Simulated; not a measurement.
Single-point calculation of CH₄BN

CH₄BN, computed with RKS wB97M-V/def2-TZVPP.

The geometry comes from this level: PBE0-D4/def2-TZVP.

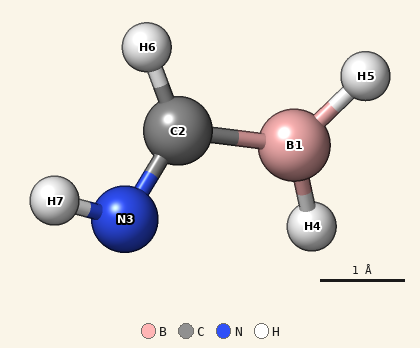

The input geometry (ball-and-stick view, seen at a tilt; atoms are numbered from 1 in the order of the input).

Input file:
```yaml
crystal:
  periodic: [false, false, false]
  atoms:
    - {symbol: B, position_ang: [-0.897140, 0.357311, -0.591167]}
    - {symbol: C, position_ang: [0.282589, 0.044190, 0.382278]}
    - {symbol: N, position_ang: [0.938765, -1.035293, 0.194413]}
    - {symbol: H, position_ang: [-1.490220, -0.542575, -1.100052]}
    - {symbol: H, position_ang: [-1.179077, 1.492441, -0.843231]}
    - {symbol: H, position_ang: [0.592150, 0.773400, 1.145602]}
    - {symbol: H, position_ang: [1.752935, -1.089473, 0.812161]}
basis:
  gaussian: {orbitals: def2-TZVPP}
hamiltonian: {xc: {name: wB97M-V}}
```

Command:
```bash
dft run in.yaml --threads 2 --pin off --events-out ev --progress --plain --max-ram 4352MiB
```

Output:
```
Functional definition: wB97M-V
  name "wB97M-V"
  cite "Mardirossian & Head-Gordon, J. Chem. Phys. 144, 214110 (2016) doi:10.1063/1.4952647"
  cite "Becke, J. Chem. Phys. 107, 8554 (1997) doi:10.1063/1.475007"
  cite "Vydrov & Van Voorhis, J. Chem. Phys. 133, 244103 (2010) doi:10.1063/1.3521275"
  # Of w^i u^j: cxij and so on, Table III.
  parameter omega = 0.3/bohr
  parameter cx = 0.15
  parameter cx01 = 1.007
  parameter cx10 = 0.259
  parameter css00 = 0.443
  parameter css04 = -1.437
  parameter css10 = -4.535
  parameter css20 = -3.390
  parameter css43 = 4.278
  parameter cos00 = 1.000
  parameter cos10 = 1.358
  parameter cos20 = 2.924
  parameter cos21 = -8.812
  parameter cos60 = -1.390
  parameter cos61 = 9.142
  parameter b = 6.0
  parameter c = 0.01
  gx(w, u) = 1 - cx + cx01*u + cx10*w
  gss(w, u) = css00 + css04*u^4 + css10*w + css20*w^2 + css43*w^4*u^3
  gos(w, u) = cos00 + cos10*w + (cos20 + cos21*u)*w^2 + (cos60 + cos61*u)*w^6
  exchange = spin_sum(e_x_unif_sr(omega)*gx(b97_w, b97_u_x)) + cx*exact_x_sr(omega) + exact_x_lr(omega)
  correlation = spin_sum(e_c_pw_mod_same_spin*gss(b97_w, b97_u_same))
      + integral(e_c_pw_mod_opposite_spin*gos(b97_w_opposite, b97_u_opposite)) + vv10(b, c)
740 factors; their error is unknown
199 factors; integrals over basis functions are off by at most 1.4e-5 eV
mean field evaluation 1: about -3263.6134 eV, gradient 3.7e1 eV
mean field evaluation 2: about -3264.1037 eV, gradient 3.5e1 eV
mean field evaluation 4: about -3266.4670 eV, gradient 2.0e0 eV
mean field evaluation 8: about -3266.4810 eV, gradient 9.2e-2 eV
mean field evaluation 16: about -3266.4713 eV, gradient 1.4e-4 eV
mean field -3266.47128415 eV, -120.0406055989 hartree, gradient 5.4e-5 eV, S^2 0.000000; 0 other end points of the search recorded, 0 dependent functions left out
reference -3266.47132994 eV, -120.0406072815 hartree; 11, 11 occupied and 138, 138 virtual orbitals, 740 factors
Total energy: -3266.47132994 eV, -120.0406072815 hartree
```

Results in brief:

| quantity | value |
| --- | --- |
| outcome | converged |
| total energy | −3266.4713 eV |
| SCF solution under orbital rotations | stable |
| hardware | 2 threads of Arm Neoverse V2, 23 GiB of memory available, shared host |
| wall time | 3.8 s (CPU time 7.3 s) |
| peak memory | 0.27 GiB |
